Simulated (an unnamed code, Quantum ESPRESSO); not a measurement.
# CeS (Fm-3m): phonons and their coupling to the electrons, part 2 of 4

How strong is the electron-phonon coupling in CeS (Fm-3m)?

Quantum ESPRESSO 7.5; DFT PBEsol, scalar-relativistic, plane waves, PseudoDojo norm-conserving, 4f in core pseudopotentials.

So far. Step 2 (A probe with smearing): No gap opens on this mesh, so smearing is kept; the start stands at 0.73 GPa. Step 4 (Ground state): The cell stands at -0.017 GPa, close enough for phonons. The relaxed cell has a = 5.794 Å (conventional setting).

## (7) Phonons on a q mesh

Linear response treats each wavevector in the unit cell, with no supercell; the 4×4×4 mesh fixes the range of the force constants to be had. The change of the potential is kept for the electron-phonon matrix elements.

ph.in reads:

```
phonons
&INPUTPH
  prefix          = 'x'
  outdir          = './tmp'
  fildyn          = 'x.dyn'
  tr2_ph          = 1.0d-18
  alpha_mix(1)    = 0.4
  nmix_ph         = 8
  ldisp           = .true.
  nq1             = 4
  nq2             = 4
  nq3             = 4
  electron_phonon = 'interpolated'
  fildvscf        = 'dvscf'
  el_ph_sigma     = 0.005
  el_ph_nsigma    = 10
/
```

The run is started by

```
> OMP_NUM_THREADS=1 mpirun -n 4 ph.x -nk 4 -in ph.in > ph.out
```

Numbers of over 12 decimals in the logs are rounded to 6 here.

What it wrote:

```text
[banners, grids, parts of the stress and lines that vanish by symmetry left out]
[banner, memory and clock lines left out]
Program PHONON v.7.5

[...]
Exchange-correlation= PBESOL
                           (   1   4  10   8   0   0   0)
[...]
(   8 q-points):
[...]
kinetic-energy cut-off    =      40.0000  Ry
     charge density cut-off    =     160.0000  Ry
     convergence threshold     =      1.0E-18
[...]
Exchange-correlation= PBESOL
                           (   1   4  10   8   0   0   0)
[...]
q = (   0.0000000   0.0000000   0.0000000 )
     49 Sym.Ops. (with q -> -q+G )
     G cutoff =  242.9687  (  11191 G-vectors)     FFT grid: ( 32, 32, 32)
     number of k points=    72  Marzari-Vanderbilt smearing, width (Ry)=  0.0200
[...]
Mode symmetry, O_h (m-3m)  point group:
[...]
Representation #   1 modes #   1   2   3
[...]
End of self-consistent calculation
     Convergence has been achieved
     Representation #   2 modes #   4   5   6
[...]
End of self-consistent calculation
     Convergence has been achieved
[...]
q = (    0.000000000   0.000000000   0.000000000 )
[...]
freq (    1) =      -0.210397 [THz] =      -7.018083 [cm-1]
     freq (    2) =      -0.210397 [THz] =      -7.018083 [cm-1]
     freq (    3) =      -0.210397 [THz] =      -7.018083 [cm-1]
     freq (    4) =       8.035123 [THz] =     268.022845 [cm-1]
     freq (    5) =       8.035123 [THz] =     268.022845 [cm-1]
     freq (    6) =       8.035123 [THz] =     268.022845 [cm-1]
[...]
Mode symmetry, O_h (m-3m)  point group:
     freq (   1-   3) =         -7.0  [cm-1]   --> T_1u G_15  G_4- I
     freq (   4-   6) =        268.0  [cm-1]   --> T_1u G_15  G_4- I
[...]
lambda(    1)=  0.0000   gamma=    0.01 GHz
     lambda(    2)=  0.0000   gamma=    0.01 GHz
     lambda(    3)=  0.0000   gamma=    0.01 GHz
     lambda(    4)=  0.0118   gamma=    4.45 GHz
     lambda(    5)=  0.0126   gamma=    4.76 GHz
     lambda(    6)=  0.0118   gamma=    4.46 GHz
[...]
Mode symmetry, C_3v (3m)   point group:
[...]
Representation #   1 mode #   1
[...]
End of self-consistent calculation
     Convergence has been achieved
     Representation #   2 mode #   2
[...]
End of self-consistent calculation
     Convergence has been achieved
     Representation #   3 modes #   3   4
[...]
Convergence has been achieved
     Representation #   4 modes #   5   6
[...]
Convergence has been achieved
[...]
q = (   -0.176776695   0.176776695  -0.176776695 )
[...]
freq (    1) =       2.330748 [THz] =      77.745372 [cm-1]
     freq (    2) =       2.330748 [THz] =      77.745372 [cm-1]
     freq (    3) =       2.852303 [THz] =      95.142578 [cm-1]
     freq (    4) =       8.028334 [THz] =     267.796389 [cm-1]
     freq (    5) =       8.090134 [THz] =     269.857832 [cm-1]
     freq (    6) =       8.090134 [THz] =     269.857832 [cm-1]
[...]
Mode symmetry, C_3v (3m)   point group:
     freq (   1-   2) =         77.7  [cm-1]   --> E    L_3
     freq (   3-   3) =         95.1  [cm-1]   --> A_1  L_1
     freq (   4-   4) =        267.8  [cm-1]   --> A_1  L_1
     freq (   5-   6) =        269.9  [cm-1]   --> E    L_3
[...]
lambda(    1)=  0.0650   gamma=    2.06 GHz
     lambda(    2)=  0.0653   gamma=    2.07 GHz
     lambda(    3)=  0.0993   gamma=    4.71 GHz
     lambda(    4)=  0.0585   gamma=   21.99 GHz
     lambda(    5)=  0.0163   gamma=    6.21 GHz
     lambda(    6)=  0.0168   gamma=    6.42 GHz
[...]
Mode symmetry, D_3d (-3m)  point group:
[...]
Representation #   1 mode #   1
[...]
Convergence has been achieved
     Representation #   2 modes #   2   3
[...]
Convergence has been achieved
     Representation #   3 mode #   4
[...]
Convergence has been achieved
     Representation #   4 modes #   5   6
[...]
Convergence has been achieved
[...]
q = (    0.353553391  -0.353553391   0.353553391 )
[...]
freq (    1) =       2.805908 [THz] =      93.595002 [cm-1]
     freq (    2) =       3.257533 [THz] =     108.659615 [cm-1]
[...]
Mode symmetry, D_3d (-3m)  point group:
     freq (   1-   1) =         93.6  [cm-1]   --> A_2u L_2'
     freq (   2-   3) =        108.7  [cm-1]   --> E_u  L_3'
     freq (   4-   5) =        261.7  [cm-1]   --> E_g  L_3
     freq (   6-   6) =        272.1  [cm-1]   --> A_1g L_1
[...]
lambda(    1)=  0.6489   gamma=   29.81 GHz
     lambda(    2)=  0.0346   gamma=    2.14 GHz
[...]
Mode symmetry, C_4v (4mm)  point group:
[...]
Convergence has been achieved
[...]
Convergence has been achieved
[...]
Convergence has been achieved
[...]
Convergence has been achieved
[...]
q = (    0.000000000   0.353553391   0.000000000 )
[...]
Mode symmetry, C_4v (4mm)  point group:
     freq (   1-   2) =         53.6  [cm-1]   --> E    G_5 D_5
     freq (   3-   3) =        107.3  [cm-1]   --> A_1  G_1 D_1
     freq (   4-   5) =        260.6  [cm-1]   --> E    G_5 D_5
     freq (   6-   6) =        273.5  [cm-1]   --> A_1  G_1 D_1
[...]
Mode symmetry, C_s (m)     point group:
[...]
q = (    0.530330086  -0.176776695   0.530330086 )
[...]
Mode symmetry, C_s (m)     point group:
     freq (   1-   1) =         85.7  [cm-1]   --> A'
     freq (   2-   2) =         94.8  [cm-1]   --> A''
     freq (   3-   3) =         96.7  [cm-1]   --> A'
     freq (   4-   4) =        263.1  [cm-1]   --> A'
     freq (   5-   5) =        264.2  [cm-1]   --> A''
     freq (   6-   6) =        265.8  [cm-1]   --> A'
[...]
Mode symmetry, C_2v (mm2)  point group:
[...]
q = (    0.353553391   0.000000000   0.353553391 )
[...]
Mode symmetry, C_2v (mm2)  point group:
     freq (   1-   1) =         71.5  [cm-1]   --> B_2  D_4  S_4
     freq (   2-   2) =        103.8  [cm-1]   --> B_1  D_3  S_3
     freq (   3-   3) =        108.9  [cm-1]   --> A_1  D_1  S_1
     freq (   4-   4) =        254.8  [cm-1]   --> B_2  D_4  S_4
     freq (   5-   5) =        267.9  [cm-1]   --> B_1  D_3  S_3
     freq (   6-   6) =        270.9  [cm-1]   --> A_1  D_1  S_1
[...]
Mode symmetry, D_4h(4/mmm) point group:
[...]
Convergence has been achieved
[...]
Convergence has been achieved
[...]
Convergence has been achieved
[...]
Convergence has been achieved
[...]
q = (    0.000000000  -0.707106781   0.000000000 )
[...]
freq (    5) =       7.767827 [THz] =     259.106822 [cm-1]
     freq (    6) =       7.834231 [THz] =     261.321816 [cm-1]
[...]
Mode symmetry, D_4h(4/mmm) point group:
     freq (   1-   2) =         79.2  [cm-1]   --> E_u  X_5' M_5'
     freq (   3-   3) =         88.6  [cm-1]   --> A_2u X_4' M_4'
     freq (   4-   5) =        259.1  [cm-1]   --> E_u  X_5' M_5'
     freq (   6-   6) =        261.3  [cm-1]   --> A_2u X_4' M_4'
[...]
lambda(    5)=  0.0301   gamma=   10.58 GHz
     lambda(    6)=  0.0250   gamma=    8.97 GHz
[...]
Mode symmetry, D_2d (-42m) point group:
[...]
Representation #   1 mode #   1
[...]
Convergence has been achieved
     Representation #   2 mode #   2
[...]
Convergence has been achieved
     Representation #   3 modes #   3   4
[...]
End of self-consistent calculation
     Convergence has been achieved
     Representation #   4 modes #   5   6
[...]
End of self-consistent calculation
     Convergence has been achieved
[...]
q = (   -0.353553391  -0.707106781   0.000000000 )
[...]
freq (    1) =       2.575618 [THz] =      85.913383 [cm-1]
     freq (    2) =       2.575618 [THz] =      85.913383 [cm-1]
     freq (    3) =       2.820776 [THz] =      94.090950 [cm-1]
     freq (    4) =       7.698924 [THz] =     256.808451 [cm-1]
     freq (    5) =       7.698924 [THz] =     256.808451 [cm-1]
     freq (    6) =       8.014282 [THz] =     267.327687 [cm-1]
[...]
Mode symmetry, D_2d (-42m) point group:
     freq (   1-   2) =         85.9  [cm-1]   --> E    X_5  W_3
     freq (   3-   3) =         94.1  [cm-1]   --> B_2  X_3  W_2
     freq (   4-   5) =        256.8  [cm-1]   --> E    X_5  W_3
     freq (   6-   6) =        267.3  [cm-1]   --> A_1  X_1  W_1
[...]
lambda(    1)=  0.0988   gamma=    3.83 GHz
     lambda(    2)=  0.0984   gamma=    3.81 GHz
     lambda(    3)=  0.3225   gamma=   14.97 GHz
     lambda(    4)=  0.0341   gamma=   11.79 GHz
     lambda(    5)=  0.0348   gamma=   12.03 GHz
     lambda(    6)=  0.0531   gamma=   19.89 GHz
[...]
5  -0.707106781  -0.353553391   0.000000000
          6  -0.000000000  -0.353553391  -0.707106781


[key lines of the parts left out:]
the Fermi energy is    12.0737 ev
```

This step gave:

```
largest acoustic frequency at the zone centre before the sum rule  : -7.02 cm⁻¹
highest optical zone-centre mode (no LO-TO term)                   : 268.0 cm⁻¹
lowest optical zone-centre mode                                    : 268.0 cm⁻¹
lowest mode on the q mesh (acoustic ones at the zone centre apart) : 53.63 cm⁻¹
```

Frequencies (cm⁻¹) at each irreducible wavevector; negative means imaginary. Frequencies by wavevector:

```tsv
q (fractions)	star	mode 1	mode 2	mode 3	mode 4	mode 5	mode 6
0 0 0	1	-7.02	-7.02	-7.02	268	268	268
0 0 0.25	8	77.75	77.75	95.14	267.8	269.9	269.9
0 0 -0.5	4	93.6	108.7	108.7	261.7	261.7	272.1
0 0.25 0.25	6	53.63	53.63	107.3	260.6	260.6	273.5
0 0.25 -0.5	24	85.69	94.79	96.75	263.1	264.2	265.8
0 0.25 -0.25	12	71.48	103.8	108.9	254.8	267.9	270.9
0 -0.5 -0.5	3	79.2	79.2	88.62	259.1	259.1	261.3
0.25 -0.5 -0.25	6	85.91	85.91	94.09	256.8	256.8	267.3
```

Couplings of single modes at a Gaussian broadening of 0.02 Ry, as ph.x prints them; it sets λ to zero for modes under 20 cm⁻¹. Mode couplings, the first 40 of 42 rows:

```tsv
q (fractions)	mode	frequency (cm⁻¹)	λ	linewidth γ (GHz)
0 0 0.25	1	77.75	0.065	2.06
0 0 0.25	2	77.75	0.0653	2.07
0 0 0.25	3	95.14	0.0993	4.71
0 0 0.25	4	267.8	0.0585	21.99
0 0 0.25	5	269.9	0.0163	6.21
0 0 0.25	6	269.9	0.0168	6.42
0 0 -0.5	1	93.6	0.6489	29.81
0 0 -0.5	2	108.7	0.0346	2.14
0 0 -0.5	3	108.7	0.0347	2.15
0 0 -0.5	4	261.7	0.0312	11.22
0 0 -0.5	5	261.7	0.031	11.14
0 0 -0.5	6	272.1	0.047	18.24
0 0.25 0.25	1	53.63	0.0682	1.03
0 0.25 0.25	2	53.63	0.0672	1.01
0 0.25 0.25	3	107.3	0.205	12.38
0 0.25 0.25	4	260.6	0.0148	5.26
0 0.25 0.25	5	260.6	0.0149	5.32
0 0.25 0.25	6	273.5	0.0395	15.49
0 0.25 -0.5	1	85.69	0.3626	13.96
0 0.25 -0.5	2	94.79	0.0365	1.72
0 0.25 -0.5	3	96.75	0.1182	5.8
0 0.25 -0.5	4	263.1	0.0324	11.76
0 0.25 -0.5	5	264.2	0.0251	9.2
0 0.25 -0.5	6	265.8	0.0519	19.22
0 0.25 -0.25	1	71.48	0.0861	2.31
0 0.25 -0.25	2	103.8	0.0776	4.39
0 0.25 -0.25	3	108.9	0.3023	18.79
0 0.25 -0.25	4	254.8	0.026	8.85
0 0.25 -0.25	5	267.9	0.0274	10.3
0 0.25 -0.25	6	270.9	0.0611	23.52
0 -0.5 -0.5	1	79.2	0.029	0.95
0 -0.5 -0.5	2	79.2	0.0281	0.92
0 -0.5 -0.5	3	88.62	0.2365	9.74
0 -0.5 -0.5	4	259.1	0.0305	10.75
0 -0.5 -0.5	5	259.1	0.0301	10.58
0 -0.5 -0.5	6	261.3	0.025	8.97
0.25 -0.5 -0.25	1	85.91	0.0988	3.83
0.25 -0.5 -0.25	2	85.91	0.0984	3.81
0.25 -0.5 -0.25	3	94.09	0.3225	14.97
0.25 -0.5 -0.25	4	256.8	0.0341	11.79
```

Optical modes; normalised displacements of the dynamical-matrix file. Modes at Γ, with each element's share of the kinetic energy:

```tsv
mode	frequency (cm⁻¹)	symmetry	Ce %	S %
1	268.0	T1u	19	81
2	268.0	T1u	19	81
3	268.0	T1u	19	81
```

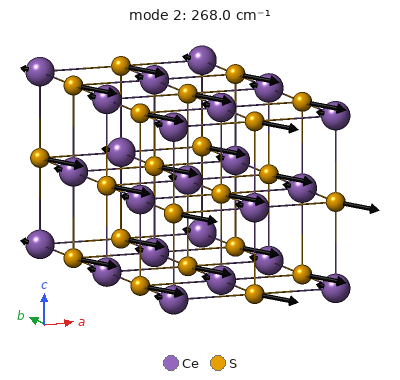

Displacement patterns of mode 2 at Γ; arrows are exaggerated. 1×2×1 conventional cells are drawn. Some periodic images of atoms are drawn too.

The acoustic modes at Γ come out as far as 7.0 cm⁻¹ from zero, where they should vanish, a small numerical error.

## (8) Fourier transform to real space

The dynamical matrices of the mesh are Fourier-transformed to force constants in real space.

q2r.in reads:

```
&INPUT
  fildyn = 'x.dyn'
  zasr   = 'crystal'
  flfrc  = 'x.fc'
  la2F   = .true.
/
```

The run is started by

```
> q2r.x < q2r.in > q2r.out
```

What it wrote:

```text
[banners, grids, parts of the stress and lines that vanish by symmetry left out]
[banner, memory and clock lines left out]
Program Q2R v.7.5

  reading grid info from file x.dyn0

  reading force constants from file x.dyn1
  Dielectric Tensor not found
  nqs=            1
 q=   0.00000000  0.00000000  0.00000000
  reading force constants from file x.dyn2
  nqs=            8
 q=  -0.17677670  0.17677670 -0.17677670
[...]
reading force constants from file x.dyn7
  nqs=            3
[...]
reading force constants from file x.dyn8
  nqs=            6
[...]
q=  -0.70710678 -0.35355339  0.00000000
 q=  -0.00000000 -0.35355339 -0.70710678

      q-space grid ok, #points =   64

      fft-check success (sum of imaginary terms < 10^-12)

   Preparing gamma for a2F

 Broadening =      0.005
      q-space grid ok, #points =   64

      fft-check success (sum of imaginary terms < 10^-12)

 Broadening =      0.010
[...]
Broadening =      0.045
      q-space grid ok, #points =   64

      fft-check success (sum of imaginary terms < 10^-12)

 Broadening =      0.050
      q-space grid ok, #points =   64

      fft-check success (sum of imaginary terms < 10^-12)
```

## (9) Dispersion

From the force constants any wavevector is cheap; points of the mesh come back as solved, but for the sum rule and, in polar crystals, the LO-TO term at Γ; the rest is interpolation.

matdyn.in reads:

```
&INPUT
  asr              = 'crystal'
  flfrc            = 'x.fc'
  flfrq            = 'x.freq'
  flvec            = 'x.modes'
  q_in_band_form   = .true.
  q_in_cryst_coord = .true.
/
8
  0.0000000   0.0000000   0.0000000  12  ! GAMMA
 -0.0000000   0.5000000   0.5000000  12  ! X
 -0.0000000   0.6250000   0.3750000   1  ! U
 -0.3750000   0.3750000  -0.0000000  12  ! K
  0.0000000   0.0000000   0.0000000  12  ! GAMMA
  0.0000000   0.5000000  -0.0000000  12  ! L
 -0.2500000   0.5000000   0.2500000  12  ! W
 -0.0000000   0.5000000   0.5000000   1  ! X
```

The run is started by

```
> matdyn.x -in matdyn.in > matdyn.out
```

What it wrote:

```text
[banner, memory and clock lines left out]
Program MATDYN v.7.5

 mass for atomic type   1 not given; uses mass from file x.fc
 mass for atomic type   2 not given; uses mass from file x.fc
 Norm of the difference between old and new effective charges:    0.000000

 Norm of the difference between old and new force-constants:   7.74006e-05

     Message from routine matdyn:
     Z* not found in file x.fc, TO-LO splitting at q=0 will be absent!
     Message from routine matdyn:
     Z* not found in file x.fc, TO-LO splitting at q=0 will be absent!

Note: The following floating-point exceptions are signalling: IEEE_UNDERFLOW_FLAG
```

Read from the output:

| Item | Value |
| --- | --- |
| lowest frequency on the path | 0 cm⁻¹ |
| mean frequency | 176.6 cm⁻¹ |
| Debye temperature (second moment) | 367 K |
| logarithmic mean frequency | 151.6 cm⁻¹ |

Matdyn.x, sum rule crystal. Phonon branches along the path, in cm⁻¹:

```tsv
point	branch 1	branch 2	branch 3	branch 4	branch 5	branch 6
Γ	0	0	0	268	268	268
X	79	79	89	259	259	261
U	75	94	98	256	265	266
jump to K	75	94	98	256	265	266
Γ	0	0	0	268	268	268
L	94	109	109	262	262	272
W	86	86	94	257	257	267
X	79	79	89	259	259	261
```

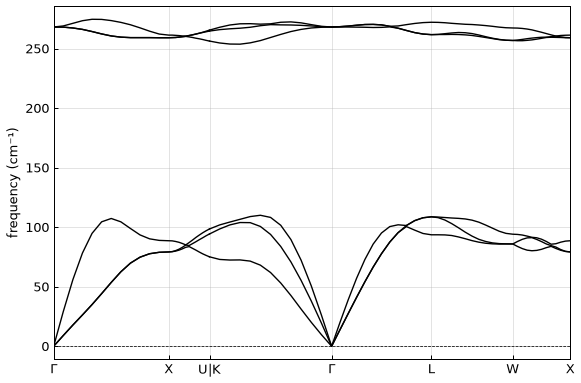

Phonon branches along the path.

Lowest modes at the softest wavevector of the mesh; phase exp(i q.(R + tau)). The modes at q = (0.000, 0.250, 0.250) (shares of kinetic energy by element, %):

```tsv
mode	frequency (cm⁻¹)	Ce %	S %
1	53.6	82	18
2	53.6	82	18
3	107.3	100	0
4	260.6	18	82
5	260.6	18	82
6	273.4	0	100
```

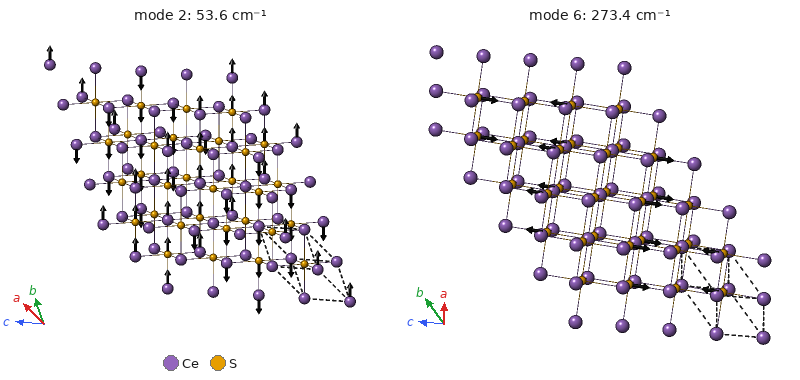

Displacement patterns of modes 2 and 6 at q = (0.000, 0.250, 0.250); arrows are exaggerated. Bonds to atoms that aren't drawn are left out. 2×4×4 cells are drawn. The axes are those of the cell as run, not the conventional ones. Some periodic images of atoms are drawn too.

Force constants by pair (phonopy on the run's constants); pairs near half the supercell's span include their periodic images. Pair force constants, by row:

```tsv
atom	neighbour	distance (Å)	third of the trace (eV/Å²)	along the pair's line (eV/Å²)
Ce1	itself	0	6.66	–
Ce1	S	2.897	-1.04	-2.823
Ce1	Ce	4.097	0.0016	-0.0108
Ce1	S	5.018	-0.0583	-0.138
Ce1	Ce	5.794	0.1449	0.4805
Ce1	S	6.478	-0.0228	-0.0729
Ce1	Ce	7.097	-0.0222	-0.0735
S2	itself	0	7.685	–
S2	Ce	2.897	-1.04	-2.823
S2	S	4.097	0.004	-0.0378
S2	Ce	5.018	-0.0583	-0.138
S2	S	5.794	-0.1132	-0.4367
S2	Ce	6.478	-0.0228	-0.0729
S2	S	7.097	-5.00e-4	0.0016
```

Harmonic mean-square displacement, third of the trace. Mean-square displacements:

```tsv
T (K)	Ce1 U_eq (Å²)	S2 U_eq (Å²)
0	0.00134	0.00239
100	0.00267	0.00326
300	0.00727	0.00703
600	0.01439	0.01345
```

Mode patterns, pair constants, displacements and means over the zone were worked out by phonopy from the force constants of q2r.x.

All branches are real along the path.

(Continued in part 3 of 4.)

[Host names and launcher messages were left out of these logs when they were recorded.]

[Logs are printed without paths, hosts, clocks, repeated set-up lines and the standing remarks that a program may print on its own settings, such as how far it seeks lower states.]

[Hosts, paths, dates, database ids (printed as entryN), source tags and the programs' standing remarks are cut or masked in the printed files.]
